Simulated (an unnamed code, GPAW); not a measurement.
## Accuracy in the optics of Zn3RhN (model structure)

How far do the settings move the optical read-outs of Zn3RhN (model structure)? The cell was made here by substitution or stacking, whether or not such a phase is known. It was built so: All Ir replaced by Rh and Mn replaced by Zn in the Pm-3m structure of Mn3IrN. The cell is first relaxed with the unnamed code.

Program: GPAW 26.7.0. Level of theory: DFT, PBE, plane-wave PAW (GPAW data sets), scalar-relativistic, RPA, optical limit. Results are calculated unless marked as measured.

## Step 1: The structure

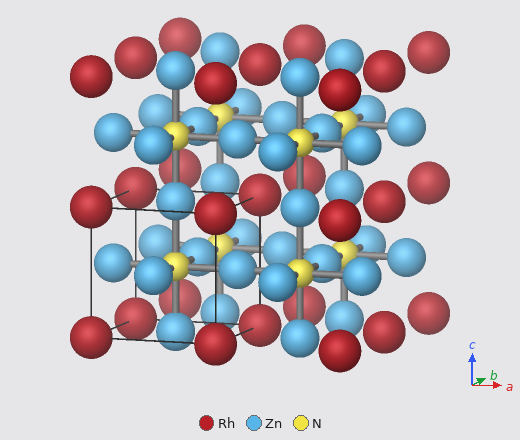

The cell as given, slightly off an axis (rhodium red, zinc blue, nitrogen yellow). 2×2×2 cells are drawn. Some periodic images of atoms are drawn too.

## Step 2: Relaxation

Spectra hang on bond lengths, so the cell is first brought to its minimum.

This step: DFT, PBE, plane-wave PAW, default files, scalar-relativistic, relaxation (unnamed code).

input.yaml

```yaml
crystal:
  lattice:
    - [3.63305564, 0.0, 0.0]
    - [0.0, 3.63305564, 0.0]
    - [0.0, 0.0, 3.63305564]
  atoms:
    - { symbol: Rh, position: [0.0, 0.0, 0.0] }
    - { symbol: Zn, position: [0.5, 0.5, 0.0] }
    - { symbol: Zn, position: [0.5, 0.0, 0.5] }
    - { symbol: Zn, position: [0.0, 0.5, 0.5] }
    - { symbol: "N", position: [0.5, 0.5, 0.5] }
kpoints:
  mp_grid: { grid: [6, 6, 6] }
scf:
  occupations: { method: fermi_dirac, width: 0.05 }
hamiltonian:
  xc: pbe
output:
  forces: true
  stress: true
relax:
  f_tol: 0.02
  max_steps: 50
  cell: {}
```

Command:

```
dft run input.yaml --threads 1 --pin off --max-ram 4096MiB --backend cpu --events-out ev --progress --plain --runs-dir out
```

Numbers of over 12 decimals in the logs are rounded to 6 here.

The log of the run:

```text
Engine: dft, aarch64-unknown-linux-gnu
Pseudopotentials: kind: paw
Pseudopotential: Rh, paw, valence charge 17, recommended cutoff 420 eV (normal), Rh.paw
Pseudopotential: Zn, paw, valence charge 12, recommended cutoff 420 eV (normal), Zn.paw
Pseudopotential: N, paw, valence charge 5, recommended cutoff 420 eV (normal), N.paw
Functional definition: PBE
  parameter kappa = 0.804
[...]
F+E_penalty+E_count = -16742.56614304 eV   max|allowed force component| = 5.561e-30 eV/Å   (the final SCF, on the basis selected at the relaxed cell)
  cell:  # Å, volume = 66.7590 Å³
    - [4.056672, 0, 0]
    - [0, 4.056672, 0]
    - [0, 0, 4.056672]
  atoms:
    - { symbol: Rh, position: [0, 0, 0] }
    - { symbol: Zn, position: [0.5, 0.5, 0] }
    - { symbol: Zn, position: [0.5, 0, 0.5] }
    - { symbol: Zn, position: [0, 0.5, 0.5] }
    - { symbol: N, position: [0.5, 0.5, 0.5] }
[key lines of the parts left out:]
SCF converged after 6 iterations
Free energy (F): -16742.566143 eV
Fermi energy:    12.724191 eV
P = ⅓ Tr σ = 0.0069 GPa (0.069 kbar)
```

Run time: 20 s. Hardware: 1 thread of Arm Neoverse V2, shared host; peak memory 0.36 GiB.

Step by step:

```tsv
step	energy less that of the first step (eV)	largest force component (eV/Å)	pressure (GPa)	volume (Å³)
1	0.0000	0.0000	90.64	47.95
2	-2.7586	0.0000	36.30	55.31
3	-3.6243	0.0000	10.61	61.61
4	-3.7339	0.0000	1.92	64.65
5	-3.7367	0.0000	-0.09	65.44
6	-3.7368	0.0000	0.00	65.41
7*	-3.8695	0.0000	2.69	65.41
8	-3.8781	0.0000	0.53	66.49
9	-3.8780	0.0000	0.02	66.76
10*	-3.8809	0.0000	0.01	66.76
```

Relaxation steps marked * repeat the geometry before them on a plane-wave basis chosen anew for their cell, so energy and pressure can jump there.

Forces are held to the 48 operations that the run works with; a distortion that breaks them can't arise in this run.

```tsv
conventional cell, symmetrised	before	after	change
a (Å)	3.633	4.057	+11.7 %
b (Å)	3.633	4.057	+11.7 %
c (Å)	3.633	4.057	+11.7 %
volume (Å³/atom)	9.59	13.35	+39.2 %
```

The relaxed structure:

```cif
data_structure
_symmetry_space_group_name_H-M 'P 1'
_symmetry_Int_Tables_number 1
_cell_length_a 4.0567
_cell_length_b 4.0567
_cell_length_c 4.0567
_cell_angle_alpha 90.000
_cell_angle_beta 90.000
_cell_angle_gamma 90.000
_cell_volume 66.76
loop_
_atom_site_label
_atom_site_type_symbol
_atom_site_fract_x
_atom_site_fract_y
_atom_site_fract_z
_atom_site_occupancy
Rh1 Rh 0.00000 0.00000 0.00000 1
Zn2 Zn 0.50000 0.50000 0.00000 1
Zn3 Zn 0.50000 0.00000 0.50000 1
Zn4 Zn 0.00000 0.50000 0.50000 1
N5 N 0.50000 0.50000 0.50000 1
```

The relaxation ends with a pressure of 0.01 GPa.

## Step 3: Ground state

First the ground state: is it a metal or has it a gap?

This step: DFT, PBE, plane-wave PAW (GPAW data sets), scalar-relativistic, ground state (GPAW 26.7.0).

gs.py

```python
from ase import Atoms
from ase.dft.bandgap import bandgap
from gpaw import GPAW, PW, FermiDirac

atoms = Atoms(['Rh', 'Zn', 'Zn', 'Zn', 'N'],
              cell=[[4.05667212, 0.00000000, 0.00000000],
                    [0.00000000, 4.05667212, 0.00000000],
                    [0.00000000, 0.00000000, 4.05667212]],
              scaled_positions=[[1.00000000, 0.00000000, 0.00000000],
                                [0.50000000, 0.50000000, 1.00000000],
                                [0.50000000, 1.00000000, 0.50000000],
                                [0.00000000, 0.50000000, 0.50000000],
                                [0.50000000, 0.50000000, 0.50000000]],
              pbc=[True, True, True])
atoms.calc = GPAW(mode=PW(400), xc='PBE', kpts={'size': (6, 6, 6), 'gamma': True},
                  occupations=FermiDirac(0.05), maxiter=150, txt='gs.txt')
print('energy (eV)', atoms.get_potential_energy())
print('Fermi level (eV)', atoms.calc.get_fermi_level())
print('valence electrons', atoms.calc.get_number_of_electrons())
print('gap (eV)', bandgap(atoms.calc, output=None)[0])
print('direct gap (eV)', bandgap(atoms.calc, direct=True, output=None)[0])
atoms.calc.write('gs.gpw')
```

Command:

```
OMP_NUM_THREADS=1 python gs.py
```

The log of the run:

```text
__  _  _
 | _ |_)|_||  |
 |__||  | ||/\| - 26.7.0

Versions:
  Python: 3.12.14
  ASE:    3.29.0
  Numpy:  2.5.5
  Scipy:  1.18.1
  Libxc:  7.0.0

Input parameters:
  mode=PW(ecut=400.0),
  kpts=MonkhorstPack(size=(6, 6, 6), gamma=True),
  maxiter=150,
  occupations=Occupations(name='fermi-dirac', width=0.05, fixmagmom=False),
  xc=XC(name='PBE')

Diagonalizing LCAO Hamiltonian
Converting LCAO to pw mode
   .---------.
[...]
|          0 |       -37.723 |     2.000 |
|        ... |               |           |
|         20 |         2.352 |     2.000 |
|         21 |         2.352 |     2.000 |
[...]
|         35 |        15.287 |     0.000 |
|        ... |               |           |
|         37 |        22.817 |     0.000 |

No gap
No difference between direct/indirect transitions

--- standard output ---
energy (eV) -15.981850
Fermi level (eV) 7.485919
valence electrons 56.0
gap (eV) 0.0
direct gap (eV) 0.0
[key lines of the parts left out:]
Converged in 11 steps
Free energy:     -15.990825
dipole moment: (-19.685007, -19.685007, -19.685007)  # |e|*Ang
```

Numbers from this step:

```
energy       : -15.98 eV
Fermi energy : 7.486 eV
electrons    : 56
```

There are states at the Fermi level within the smearing, so the occupations stay smeared and the carriers get a Drude term.

## Step 4: Bands for the response

At the fixed density, many empty bands are solved on the mesh of the response, since the spectrum sums over them.

This step: DFT, PBE, plane-wave PAW (GPAW data sets), scalar-relativistic, bands at fixed density (GPAW 26.7.0).

nscf.py

```python
from ase.dft.bandgap import bandgap
from gpaw import GPAW, FermiDirac

calc = GPAW('gs.gpw').fixed_density(kpts={'size': (8, 8, 8), 'gamma': True}, nbands=58, convergence={'bands': 52},
                                    occupations=FermiDirac(0.05), txt='nscf.txt')
print('gap (eV)', bandgap(calc, output=None)[0])
print('direct gap (eV)', bandgap(calc, direct=True, output=None)[0])
print('top band over the Fermi level (eV)', min(calc.get_eigenvalues(kpt=k)[51] for k in range(len(calc.get_ibz_k_points()))) - calc.get_fermi_level())
calc.write('full.gpw', mode='all')
```

Command:

```
OMP_NUM_THREADS=1 python nscf.py
```

The log of the run:

```text
Diagonalizing LCAO Hamiltonian
Converting LCAO to pw mode
convergence criteria:
- Maximum integral of absolute [eigenst]ate change: 4e-08 eV^2 / valence electron
maximum number of iterations: 150

SCF iterations
|iter     |      energy | eigst |  dens |
|iter:   1||             | +2.49 |       |
|iter:   2||             | +1.93 |       |
|iter:   3||             | +1.32 |       |
[...]
|iter:  15||             | -6.59 |       |
|iter:  16||             | -7.29 |       |
|iter:  17||             | -7.75c|       |
SCF steps: 17
  __  _  _
 | _ |_)|_||  |
 |__||  | ||/\| - 26.7.0

Versions:
  Python: 3.12.14
  ASE:    3.29.0
  Numpy:  2.5.5
  Scipy:  1.18.1
  Libxc:  7.0.0

Input parameters:
  mode=PW(ecut=400.0),
  convergence={'bands': 52},
  gpts=array([20, 20, 20]),
  kpts=MonkhorstPack(size=(8, 8, 8), gamma=True),
  maxiter=150,
  nbands=58,
  occupations=Occupations(name='fermi-dirac', width=0.05, fixmagmom=False),
  parallel={},
  xc=XC(name='PBE')

--- standard output ---
gap (eV) 0.0
direct gap (eV) 0.0
top band over the Fermi level (eV) 20.940084
```

## Step 5: Dielectric function, RPA

Local fields let the induced charge screen the field inside the cell, which as a rule lowers ε, most along directions where the density is uneven.

This step: DFT, PBE, plane-wave PAW (GPAW data sets), scalar-relativistic, RPA, optical limit (GPAW 26.7.0).

df.py

```python
from gpaw.response.df import DielectricFunction

df = DielectricFunction('full.gpw', frequencies={'type': 'nonlinear', 'domega0': 0.03, 'omega2': 8},
                        ecut=80,
                        eta=0.15,
                        nbands=52,
                        rate=0.1,
                        txt='df.txt')
for direction in ['x']:
    df.get_dielectric_function(xc='RPA', direction=direction, filename=f'df_{direction}.csv')
```

Command:

```
OMP_NUM_THREADS=1 python df.py
```

The log of the run:

```text
Using integrator: PointIntegrator
NonLinearFrequencyDescriptor(from 0.000 to 70.925 eV, 507 points)
Nonperiodic BCs:  [False False False]
Using integrator: PointIntegrator
NonLinearFrequencyDescriptor(from 0.000 to 70.925 eV, 507 points)
Nonperiodic BCs:  [False False False]
Using integrator: PointIntegrator

Calculating chi0 body with:
    Ground state adapter containing:
    Number of spins: 1
    Number of kpoints: 512
    Number of irreducible kpoints: 35
    Number of completely occupied states: 25
    Number of partially occupied states: 30

[...]
Integral kind: spectral function wings

Calculating drude chi0 with:
    Number of frequency points:507
    Plasma frequency decay rate: 0.1 eV

    Ground state adapter containing:
    Number of spins: 1
    Number of kpoints: 512
    Number of irreducible kpoints: 35
    Number of completely occupied states: 25
    Number of partially occupied states: 30

Symmetries of q_c:
    Direct symmetries (Uq -> q): 48
    Indirect symmetries (TUq -> q): 0
In total 48 allowed symmetries.

35 groups of equivalent kpoints. 93.1640625% reduction.

Integral kind: intraband
Plasma frequency:
[[3.57+0.j 0.  -0.j 0.  +0.j]
 [0.  -0.j 3.57+0.j 0.  +0.j]
 [0.  +0.j 0.  +0.j 3.57+0.j]]
```

Sum at mesh points, not converged in k. Im ε, E ∥ x against photon energy; read off at these points:

```tsv
photon energy (eV)	Im ε, E ∥ x
1	51.2
2	17.8
3	7.44
4	6.13
5	7.90
6	4.82
7	4.82
8	3.89
9	2.90
10	2.12
11	1.63
12	1.22
13	1.27
14	1.42
```

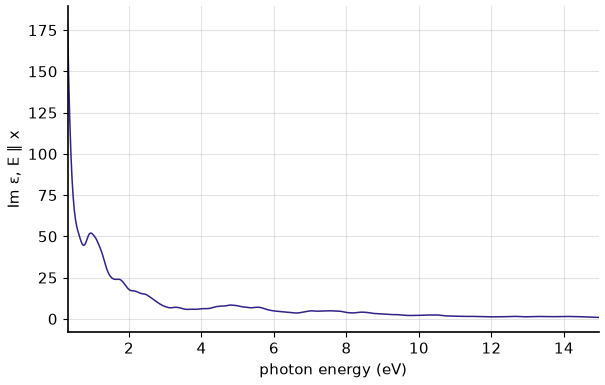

Im ε, E ∥ x against photon energy.

The Im ε, E ∥ x has a distinct peak at 0.944 eV. 

## Step 6: Carrier damping, 0.4 eV

The carriers' scattering rate is a typed number in the Drude term.

df.py, as its differences from that of step 5:

```diff
@@ -6,3 +6,3 @@
                         nbands=52,
-                        rate=0.1,
+                        rate=0.4,
                         txt='df.txt')
```

Command:

```
OMP_NUM_THREADS=1 python df.py
```

The log of the run:

```text
Using integrator: PointIntegrator
NonLinearFrequencyDescriptor(from 0.000 to 70.925 eV, 507 points)
Nonperiodic BCs:  [False False False]
Using integrator: PointIntegrator
NonLinearFrequencyDescriptor(from 0.000 to 70.925 eV, 507 points)
Nonperiodic BCs:  [False False False]
Using integrator: PointIntegrator

Calculating chi0 body with:
    Ground state adapter containing:
    Number of spins: 1
    Number of kpoints: 512
    Number of irreducible kpoints: 35
    Number of completely occupied states: 25
    Number of partially occupied states: 30

[...]
Integral kind: spectral function wings

Calculating drude chi0 with:
    Number of frequency points:507
    Plasma frequency decay rate: 0.4 eV

    Ground state adapter containing:
    Number of spins: 1
    Number of kpoints: 512
    Number of irreducible kpoints: 35
    Number of completely occupied states: 25
    Number of partially occupied states: 30

Symmetries of q_c:
    Direct symmetries (Uq -> q): 48
    Indirect symmetries (TUq -> q): 0
In total 48 allowed symmetries.

35 groups of equivalent kpoints. 93.1640625% reduction.

Integral kind: intraband
Plasma frequency:
[[3.57+0.j 0.  -0.j 0.  +0.j]
 [0.  -0.j 3.57+0.j 0.  +0.j]
 [0.  +0.j 0.  +0.j 3.57+0.j]]
```

The runs together. Im ε against photon energy; read off at these points:

```tsv
photon energy (eV)	base run	carrier damping, 0.4 eV
1.0	51.2	-
2.0	17.8	18.7
3.0	7.44	7.71
4.0	6.13	6.25
4.8	8.38	8.45
5.0	7.90	7.96
6.0	4.82	4.85
7.0	4.82	4.84
8.0	3.89	3.91
9.0	2.90	2.91
10.0	2.12	2.12
11.0	1.63	1.63
12.0	1.22	1.23
13.0	1.27	1.28
14.0	1.42	1.42
```

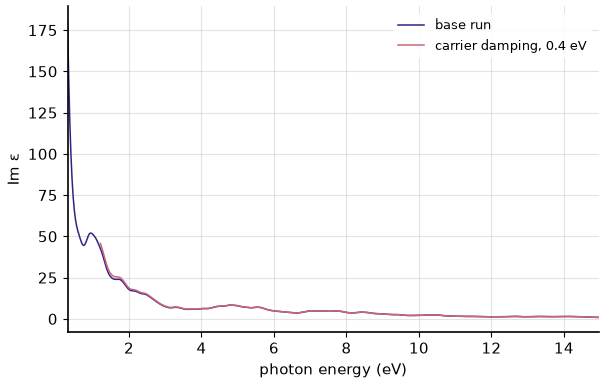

Im ε, plotted against photon energy.

The Im ε (base run) has a distinct peak at 0.944 eV. 

## Step 7: Another setting tried

In this try the input is made faulty on purpose, to show what that does.

df.py, as its differences from that of step 6:

```diff
@@ -6,3 +6,4 @@
                         nbands=52,
-                        rate=0.4,
+                        rate=0.1,
+                        intraband=False,
                         txt='df.txt')
```

Command:

```
OMP_NUM_THREADS=1 python df.py
```

The log of the run:

```text
Using integrator: PointIntegrator
NonLinearFrequencyDescriptor(from 0.000 to 70.925 eV, 507 points)
Nonperiodic BCs:  [False False False]
Using integrator: PointIntegrator
NonLinearFrequencyDescriptor(from 0.000 to 70.925 eV, 507 points)
Nonperiodic BCs:  [False False False]

Calculating chi0 body with:
    Ground state adapter containing:
    Number of spins: 1
    Number of kpoints: 512
    Number of irreducible kpoints: 35
    Number of completely occupied states: 25
    Number of partially occupied states: 30

    Linear response parametrization:
    q_c: [0.0, 0.0, 0.0]
    Number of frequency points: 507
    Planewave cutoff: 80.0
    Number of bands: 52
    Number of planewaves: 93
    Broadening (eta): 0.15

Integrating chi0 body.

Symmetries of q_c:
    Direct symmetries (Uq -> q): 48
    Indirect symmetries (TUq -> q): 0
In total 48 allowed symmetries.

35 groups of equivalent kpoints. 93.1640625% reduction.

Integral kind: spectral function

Calculating chi0 optical extensions with:
    Ground state adapter containing:
    Number of spins: 1
    Number of kpoints: 512
    Number of irreducible kpoints: 35
    Number of completely occupied states: 25
    Number of partially occupied states: 30

    Linear response parametrization:
    Number of frequency points: 507
    Planewave cutoff: 80.0
    Number of bands: 52
    Number of planewaves: 93
    Broadening (eta): 0.15
Integrating chi0 head and wings.

Symmetries of q_c:
    Direct symmetries (Uq -> q): 48
    Indirect symmetries (TUq -> q): 0
In total 48 allowed symmetries.

35 groups of equivalent kpoints. 93.1640625% reduction.

Integral kind: spectral function wings
```

The run finished. A setting was moved off its sound value on purpose, so it serves as a test and not as the result.

The fault put into the input: the carriers' term left out of a metal.

The base run's input doesn't have this fault.

The Im ε has structure finer than the step of the table below, so its rows give means over 1 eV, whole bins alone (the curve runs from 0.305 to 15.0 eV). Peaks (eV: height): sound run 0.9: 52.1; this run 0.9: 49.1.

The runs together. Table of Im ε by photon energy; means over each step:

```tsv
photon energy (eV)	sound run	this run
1	44.8	40.4
2	19.4	19.0
3	8.74	8.64
4	6.29	6.25
5	7.56	7.54
6	5.16	5.14
7	4.39	4.39
8	4.21	4.20
9	3.01	3.01
10	2.21	2.21
11	1.71	1.70
12	1.30	1.30
13	1.39	1.39
14	1.36	1.36
```

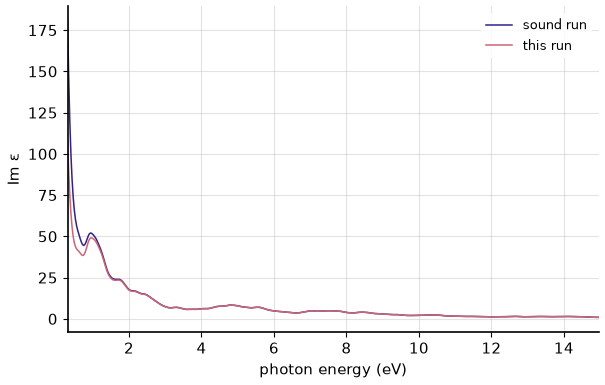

Im ε, plotted against photon energy.

## Step 8: Fewer bands

Transitions reach only as high as the empty bands summed, and the bands left out also lower the static response.

df.py, as its differences from that of step 7:

```diff
@@ -5,5 +5,4 @@
                         eta=0.15,
-                        nbands=52,
+                        nbands=36,
                         rate=0.1,
-                        intraband=False,
                         txt='df.txt')
```

Command:

```
OMP_NUM_THREADS=1 python df.py
```

The log of the run:

```text
Using integrator: PointIntegrator
NonLinearFrequencyDescriptor(from 0.000 to 58.017 eV, 484 points)
Nonperiodic BCs:  [False False False]
Using integrator: PointIntegrator
NonLinearFrequencyDescriptor(from 0.000 to 58.017 eV, 484 points)
Nonperiodic BCs:  [False False False]
Using integrator: PointIntegrator

Calculating chi0 body with:
    Ground state adapter containing:
    Number of spins: 1
    Number of kpoints: 512
    Number of irreducible kpoints: 35
    Number of completely occupied states: 25
    Number of partially occupied states: 30

[...]
Integral kind: spectral function wings

Calculating drude chi0 with:
    Number of frequency points:484
    Plasma frequency decay rate: 0.1 eV

    Ground state adapter containing:
    Number of spins: 1
    Number of kpoints: 512
    Number of irreducible kpoints: 35
    Number of completely occupied states: 25
    Number of partially occupied states: 30

Symmetries of q_c:
    Direct symmetries (Uq -> q): 48
    Indirect symmetries (TUq -> q): 0
In total 48 allowed symmetries.

35 groups of equivalent kpoints. 93.1640625% reduction.

Integral kind: intraband
Plasma frequency:
[[3.57+0.j 0.  -0.j 0.  +0.j]
 [0.  -0.j 3.57+0.j 0.  +0.j]
 [0.  +0.j 0.  +0.j 3.57+0.j]]
```

The runs together. Im ε against photon energy; read off at these points:

```tsv
photon energy (eV)	base run	fewer bands
1	51.2	50.9
2	17.8	18.1
3	7.44	7.48
4	6.13	6.18
5	7.90	8.00
6	4.82	4.85
7	4.82	4.79
8	3.89	3.96
9	2.90	-
10	2.12	-
11	1.63	-
12	1.22	-
13	1.27	-
14	1.42	-
```

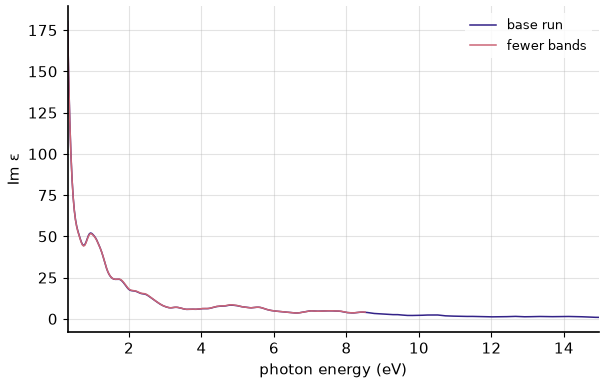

Im ε against photon energy.

The Im ε (base run) has a distinct peak at 0.944 eV. 

## Step 9: Outcome

What this shows: The carriers' damping of 0.1 eV is typed, not computed; it shapes the response at the lowest energies. The cell grew by 39 % in the relaxation, which can come from the guessed start or, where layers or molecules are weakly bound, from the missing dispersion term; a larger cell lowers ε. In this version of GPAW the matrix elements of the optical limit are incomplete, which can lower ε − 1 by up to a tenth where first-row anions or d states rule, and shift it by more in d metals. GPAW's carrier term has the form −ωp²/(ω + i·rate)², which damps like twice the rate and fails at low energy, so the curves leave the lowest energies out. In the base run the sum runs over mesh points 0.19 Å⁻¹ apart with no interpolation, so peaks are partly noise of the mesh, and the Drude plasma energy, a sum over the Fermi surface, isn't converged.

[Machine, clock and banner lines and Python warnings are left out of the logs.]

[Logs are printed without paths, hosts, clocks, repeated set-up lines and the standing remarks that a program may print on its own settings, such as how far it seeks lower states.]

[Hosts, paths, dates, database ids (printed as entryN), source tags and the programs' standing remarks are cut or masked in the printed files.]
